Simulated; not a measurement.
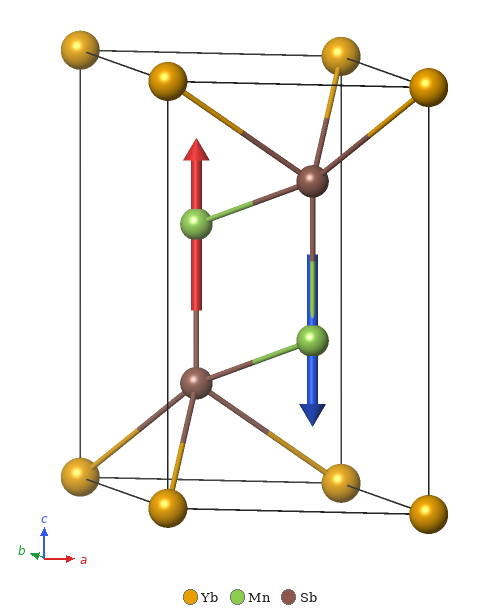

Ball-and-stick drawing of the structure, looking slightly off an axis. The frame is the simulation cell; atoms at its boundary are shown with their periodic copies. Arrows are the site magnetic moments above 0.25 μB; longer means larger, and red and blue are up and down (without spin-orbit coupling the axis itself is arbitrary).

This is the state reached for YbMn$_{2}$Sb$_{2}$. Theory: DFT r2SCAN, scalar-relativistic, plane waves, PAW. Numerical settings: wavefunction cutoff 500 eV, an 8×8×4 grid in reciprocal space, Gaussian smearing of 0.05 eV, collinear spins.

> Name the magnetic order and give the moments.

Antiferromagnetic (within this cell). Site moments: 1 Mn +4.2 μB and 1 Mn −4.2 μB. The net spin moment of the whole cell is 0.0 μB.

Starting structure: a structure as deposited in the Crystallography Open Database. It was relaxed at fixed volume with the program, DFT r2SCAN, scalar-relativistic, plane waves, PAW.

Run time: the r2SCAN fixed-volume relaxation behind this (5 atoms in its input) took 2 min of wall time on 4 threads of Intel Xeon Platinum 8488C (Sapphire Rapids), with a peak memory of 1.2 GiB. The host was shared with other jobs. The program was a development build.
